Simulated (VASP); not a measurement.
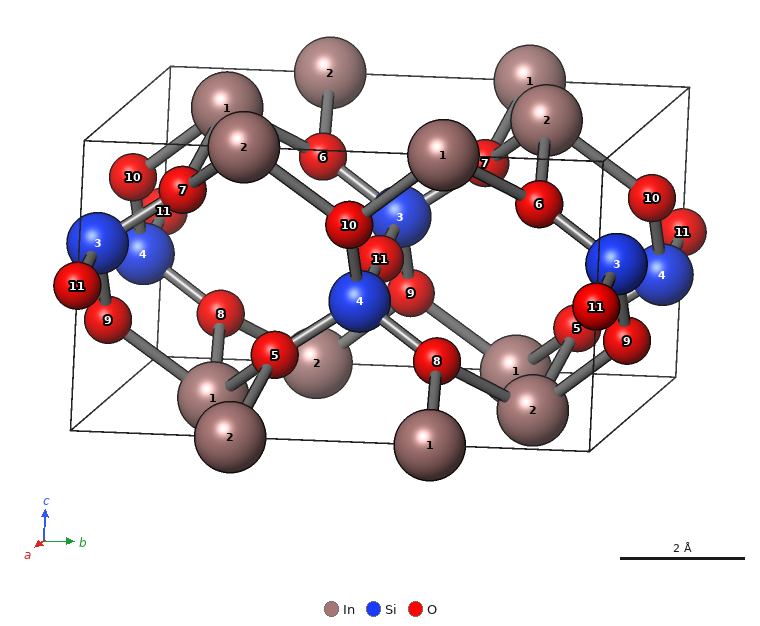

**Figure 1.** The input geometry (ball-and-stick view of the cell 2 times as large as that of the calculation, set on its symmetry axes, seen slightly off an axis; atoms are numbered from 1 in the order of the input). An atom can appear more than once, as a periodic image. Near neighbours in the periodic cell (some may lie outside the picture): In has 6 O at 2.11 to 2.25 Å; Si has 4 O at 1.61 to 1.64 Å; O has 2 In at 2.11 to 2.25 Å and 1 Si at 1.62 to 1.64 Å; O has 2 Si at 1.61 Å.

## Run report: In$_{2}$Si$_{2}$O$_{7}$, dielectric calculation (part 1 of 2)

In$_{2}$Si$_{2}$O$_{7}$ (C2/m, 11 atoms in the cell), computed with Kohn-Sham DFT of a periodic cell, PBEsol, VASP PAW PBE potentials, recommended, no spin polarisation (VASP 6.6.1).

The structure derives from an entry of the Crystallography Open Database. It belongs to a series of runs on one base structure; here: grid = ENCUT=350 k=4x4x4 EDIFF=1e-08 PREC=Accurate LREAL=False SIGMA=0.01.

## INCAR
```
SYSTEM = In2Si2O7
PREC = Accurate
ENCUT = 350
EDIFF = 1E-8
ISMEAR = 0
SIGMA = 0.01
LREAL = .FALSE.
LASPH = .TRUE.
NELM = 100
ALGO = Normal
ISIF = 2
LWAVE = .FALSE.
LCHARG = .FALSE.
GGA = PS
LEPSILON = .TRUE.
```

## KPOINTS
```
Automatic mesh
0
G
  4 4 4
  0 0 0
```

## POSCAR
```
In2Si2O7
1.0
    3.3130000000     -4.3020000000      0.0000000000
    3.3130000000      4.3020000000      0.0000000000
   -1.0540412082      0.0000000000      4.5874661995
In Si O
2 2 7
Direct
    0.3077100000      0.6922900000      0.0000000000
    0.6922900000      0.3077100000      0.0000000000
    0.7797000000      0.7797000000      0.5899000000
    0.2203000000      0.2203000000      0.4101000000
    0.3912000000      0.0784000000      0.2183000000
    0.9216000000      0.6088000000      0.7817000000
    0.6088000000      0.9216000000      0.7817000000
    0.0784000000      0.3912000000      0.2183000000
    0.6098000000      0.6098000000      0.2823000000
    0.3902000000      0.3902000000      0.7177000000
    0.0000000000      0.0000000000      0.5000000000
```

Command:
```bash
cat potpaw_PBE.64/In_d/POTCAR potpaw_PBE.64/Si/POTCAR potpaw_PBE.64/O/POTCAR > POTCAR
mpirun -np 1 vasp_std > vasp.out
```

## OSZICAR
```
N       E                     dE             d eps       ncg     rms          rms(c)
DAV:   1     0.839408412694E+03    0.83941E+03   -0.29656E+04  2168   0.157E+03
DAV:   2     0.345179526943E+02   -0.80489E+03   -0.77566E+03  2521   0.467E+02
DAV:   3    -0.827865195856E+02   -0.11730E+03   -0.11502E+03  2437   0.197E+02
DAV:   4    -0.893222283241E+02   -0.65357E+01   -0.64969E+01  2904   0.501E+01
DAV:   5    -0.895324075614E+02   -0.21018E+00   -0.20997E+00  2800   0.827E+00    0.247E+01
DAV:   6    -0.796262352787E+02    0.99062E+01   -0.37109E+01  3534   0.671E+01    0.157E+01
DAV:   7    -0.796608661128E+02   -0.34631E-01   -0.35303E+00  2712   0.968E+00    0.544E+00
DAV:   8    -0.795816108545E+02    0.79255E-01   -0.21943E-01  2920   0.307E+00    0.280E+00
DAV:   9    -0.795611985269E+02    0.20412E-01   -0.52432E-02  3256   0.237E+00    0.410E-01
DAV:  10    -0.795620843094E+02   -0.88578E-03   -0.87904E-03  3001   0.731E-01    0.424E-01
[... 172 further cycles ...]
RMM:  16    -0.880550257895E+00    0.13898E-05    0.34224E-07  4289   0.565E-04    0.712E-03
RMM:  17    -0.880549306035E+00    0.95186E-06   -0.62717E-07  4173   0.479E-04    0.595E-03
RMM:  18    -0.880549327529E+00   -0.21495E-07   -0.20195E-08  3555   0.422E-04    0.551E-03
RMM:  19    -0.880549329123E+00   -0.15937E-08   -0.26890E-07  3973   0.430E-04    0.484E-03
RMM:  20    -0.880549780796E+00   -0.45167E-06   -0.75254E-08  4515   0.468E-04    0.433E-03
RMM:  21    -0.880550000343E+00   -0.21955E-06   -0.69485E-08  5055   0.530E-04    0.222E-03
RMM:  22    -0.880550455694E+00   -0.45535E-06   -0.20162E-07  4617   0.460E-04    0.114E-03
RMM:  23    -0.880550852697E+00   -0.39700E-06   -0.31299E-07  4220   0.425E-04    0.445E-04
RMM:  24    -0.880551009642E+00   -0.15694E-06   -0.26374E-07  4003   0.411E-04    0.110E-04
RMM:  25    -0.880551083819E+00   -0.74177E-07   -0.11657E-07  3519   0.399E-04    0.246E-06
```

## Parts of OUTCAR
```
SYSTEM = In2Si2O7
   PREC = Accurate
   ENCUT = 350
   EDIFF = 1E-8
   ISMEAR = 0
   LREAL = .FALSE.
   LASPH = .TRUE.
   NELM = 100
   ISIF = 2
   GGA = PS
   LEPSILON = .TRUE.

 Found     24 irreducible k-points:

 Following reciprocal coordinates:
            Coordinates               Weight
  0.000000  0.000000  0.000000      1.000000
  0.250000  0.000000  0.000000      4.000000
  0.500000  0.000000  0.000000      2.000000
  0.250000  0.250000  0.000000      2.000000
  0.500000  0.250000 -0.000000      4.000000
 -0.250000  0.250000  0.000000      2.000000
   k-points           NKPTS =     24   k-points in BZ     NKDIM =     24   number of bands    NBANDS=     45
   number of dos      NEDOS =    301   number of ions     NIONS =     11
   total plane-waves  NPLWV =  38880
   dimension x,y,z NGX =    36 NGY =   36 NGZ =   30
   dimension x,y,z NGXF=    72 NGYF=   72 NGZF=   60
   ions per type =               2   2   7
   NGX,Y,Z   is equivalent  to a cutoff of  11.02, 11.02, 10.60 a.u.
   NGXF,Y,Z  is equivalent  to a cutoff of  22.04, 22.04, 21.19 a.u.
 SYSTEM =  In2Si2O7
   PREC   = accura    normal or accurate (medium, high low for compatibility)
   ISTART =      0    job   : 0-new  1-cont  2-samecut
   ICHARG =      2    charge: 1-file 2-atom 10-const
   ISPIN  =      1    spin polarized calculation?
   LNONCOLLINEAR =      F non collinear calculations
   LSORBIT =      F    spin-orbit coupling
   LASPH  =      T    aspherical Exc in radial PAW
   ENCUT  =  350.0 eV  25.72 Ry    5.07 a.u.   8.28  8.28  7.18*2*pi/ulx,y,z
   NELM   =    100;   NELMIN=  2; NELMDL= -5     # of ELM steps
   EDIFF  = 0.1E-07   stopping-criterion for ELM
   LREAL  =      F    real-space projection
   EDIFFG = 0.1E-06   stopping-criterion for IOM
   NSW    =      0    number of steps for IOM
   IBRION =     -1    ionic relax: 0-MD 1-quasi-New 2-CG
   NFREE  =      0    steps in history (QN), initial steepest desc. (CG)
   ISIF   =      2    stress and relaxation
   ISYM   =      2    0-nonsym 1-usesym 2-fastsym
   POTIM  = 0.5000    time-step for ionic-motion
   TEBEG  =    0.0;   TEEND  =   0.0 temperature during run
   PSTRESS=    0.0 pullay stress
   NELECT =      76.0000    total number of electrons
   NUPDOWN=      -1.0000    fix difference up-down
   EMIN   =  10.00;   EMAX   =-10.00  energy-range for DOS
   EFERMI =   0.00;   METHOD = LEGACY
   ISMEAR =     0;   SIGMA  =   0.01  broadening in eV -4-tet -1-fermi 0-gaus
   EFERMI_NEDOS =   21; number of points for ismear=-14 and -15
   IALGO  =     38    algorithm
   IMIX   =      4    mixing-type and parameters
     AMIX     =   0.40;   BMIX     =  1.00
     AMIX_MAG =   1.60;   BMIX_MAG =  1.00
  volume/ion in A,a.u.               =      11.89        80.22
  Fermi-wavevector in a.u.,A,eV,Ry     =   1.366201  2.581745 25.395328  1.866504
  Thomas-Fermi vector in A             =   2.492362
   LORBIT       =      0    0 simple, 1 ext, 2 COOP (PROOUT), +10 PAW based schemes
   GGA     = PS    functional components
   LHFCALC =     F    Hartree Fock is set to
   AEXX    =    0.0000 exact exchange contribution
   IVDW    =     0    specifies the selected vdW correction
   LEPSILON=     T    determine dielectric tensor
   LRPA    =     F    only Hartree local field effects (RPA)
 non-spin polarized calculation
 Gauss-broadening in eV      SIGMA  =   0.01
  energy-cutoff  :      350.00
  volume of cell :      130.77
 maximum number of plane-waves:      1966
 NGX is ok and might be reduce to    36
   NGX = 17   NGY = 17   NGZ = 15

--------------------------------------- Ionic step        1  -------------------------------------------

 number of electron      76.0000038 magnetization

 E-fermi :   3.9866     XC(G=0): -10.7838     alpha+bet :-12.8465

 val. band max:        3.8818360200   @ k =   0.0000   0.0000   0.0000
 cond. band min:       6.8849922465   @ k =   0.0000   0.0000   0.0000
 fundamental gap:      3.0031562266
 Fermi energy:         3.9866368990

 k-point     1 :       0.0000    0.0000    0.0000
  band No.  band energies     occupation
      1     -15.1580      2.00000
      2     -13.8296      2.00000
      3     -13.5812      2.00000
      4     -13.2197      2.00000
      5     -13.0952      2.00000
      6     -13.0325      2.00000
      7     -12.9852      2.00000
      8      -8.2537      2.00000
      9      -8.1096      2.00000
     10      -8.1065      2.00000
     11      -8.0953      2.00000
     12      -8.0546      2.00000
     13      -8.0424      2.00000
     14      -7.9968      2.00000
     15      -7.9503      2.00000
     16      -7.9363      2.00000
     17      -7.7616      2.00000
     18      -3.4353      2.00000
     19      -3.0565      2.00000
     20      -1.6344      2.00000
     21      -0.6216      2.00000
     22      -0.5733      2.00000
     23      -0.1398      2.00000
     24       0.3650      2.00000
     25       0.3769      2.00000
     26       0.9933      2.00000
     27       1.1352      2.00000
     28       1.2034      2.00000
     29       2.0032      2.00000
     30       2.0083      2.00000
     31       2.3401      2.00000
     32       2.6123      2.00000
     33       2.6606      2.00000
     34       2.8962      2.00000
     35       3.1140      2.00000
     36       3.3806      2.00000
     37       3.4913      2.00000
     38       3.8818      2.00000
     39       6.8850      0.00000
     40      10.3573      0.00000
     41      11.7409      0.00000
     42      12.2981      0.00000
     43      12.4350      0.00000
     44      14.1990      0.00000
     45      14.2388      0.00000

 k-point     2 :       0.2500    0.0000    0.0000
  band No.  band energies     occupation
      1     -15.0284      2.00000
      2     -14.1478      2.00000
      3     -13.3733      2.00000
      4     -13.2462      2.00000
      5     -13.1283      2.00000
      6     -13.0104      2.00000
      7     -12.9987      2.00000
      8      -8.2473      2.00000
      9      -8.1927      2.00000
     10      -8.1382      2.00000
     11      -8.1019      2.00000
     12      -8.0935      2.00000
     13      -7.9942      2.00000
     14      -7.9641      2.00000
     15      -7.9278      2.00000
     16      -7.8367      2.00000
     17      -7.7446      2.00000
     18      -3.8057      2.00000
     19      -2.5835      2.00000
     20      -1.5552      2.00000
     21      -0.6489      2.00000
     22      -0.6015      2.00000
     23      -0.2828      2.00000
     24       0.2911      2.00000
     25       0.4047      2.00000
     26       1.0353      2.00000
     27       1.3061      2.00000
     28       1.4163      2.00000
     29       1.6367      2.00000
     30       1.7467      2.00000
     31       2.1635      2.00000
     32       2.6187      2.00000
     33       2.6539      2.00000
     34       3.1656      2.00000
     35       3.1951      2.00000
     36       3.3051      2.00000
     37       3.4494      2.00000
     38       3.7885      2.00000
     39       7.7134      0.00000
     40      10.1099      0.00000
     41      11.7612      0.00000
     42      12.2507      0.00000
     43      12.6732      0.00000
     44      13.2782      0.00000
     45      14.0571      0.00000

 k-point     3 :       0.5000    0.0000    0.0000
  band No.  band energies     occupation
      1     -14.7974      2.00000
      2     -14.4670      2.00000
      3     -13.3782      2.00000
      4     -13.1620      2.00000
      5     -13.1141      2.00000
      6     -13.0435      2.00000
      7     -12.9990      2.00000
      8      -8.2675      2.00000
      9      -8.1945      2.00000
     10      -8.1570      2.00000
     11      -8.1308      2.00000
     12      -8.1028      2.00000
     13      -7.9752      2.00000
     14      -7.9436      2.00000
     15      -7.9163      2.00000
     16      -7.7966      2.00000
     17      -7.6921      2.00000
     18      -4.0142      2.00000
     19      -2.2221      2.00000
     20      -1.5156      2.00000
     21      -0.7025      2.00000
     22      -0.3670      2.00000
     23      -0.3363      2.00000
     24       0.1747      2.00000
     25       0.2187      2.00000
     26       0.6923      2.00000
     27       1.0518      2.00000
     28       1.4701      2.00000
     29       1.8897      2.00000
     30       2.0152      2.00000
     31       2.3526      2.00000
     32       2.5455      2.00000
     33       2.6237      2.00000
     34       2.6840      2.00000
     35       3.2851      2.00000
     36       3.3437      2.00000
     37       3.5408      2.00000
     38       3.7596      2.00000
     39       9.0190      0.00000
     40       9.3089      0.00000
     41      11.5279      0.00000
     42      12.5318      0.00000
     43      12.6455      0.00000
     44      13.4831      0.00000
     45      13.6978      0.00000

 k-point     4 :       0.2500    0.2500    0.0000
  band No.  band energies     occupation
      1     -14.8236      2.00000
      2     -14.4269      2.00000
      3     -13.3323      2.00000
      4     -13.2250      2.00000
      5     -13.1763      2.00000
      6     -13.0470      2.00000
      7     -12.9310      2.00000
      8      -8.2308      2.00000
      9      -8.2211      2.00000
     10      -8.1806      2.00000
     11      -8.1162      2.00000
     12      -8.0501      2.00000
     13      -8.0114      2.00000
     14      -7.9501      2.00000
     15      -7.9207      2.00000
     16      -7.7809      2.00000
     17      -7.7101      2.00000
     18      -4.0565      2.00000
     19      -2.0384      2.00000
     20      -1.4051      2.00000
     21      -1.0720      2.00000
     22      -0.4195      2.00000
     23      -0.1577      2.00000
     24       0.1239      2.00000
     25       0.3636      2.00000
     26       0.5939      2.00000
     27       1.2519      2.00000
     28       1.3756      2.00000
     29       1.5376      2.00000
     30       1.9056      2.00000
     31       2.0635      2.00000
     32       2.5976      2.00000
     33       2.8012      2.00000
     34       3.2577      2.00000
     35       3.3255      2.00000
     36       3.4354      2.00000
     37       3.4426      2.00000
     38       3.6666      2.00000
     39       8.5188      0.00000
     40       9.8419      0.00000
     41      11.5923      0.00000
     42      12.1278      0.00000
     43      12.7752      0.00000
     44      12.8612      0.00000
```

Cost: the VASP run behind this (11 atoms in its input) took 11 min (wall time) on one MPI rank of Intel Xeon 6975P-C (Granite Rapids). The host was shared with other jobs.
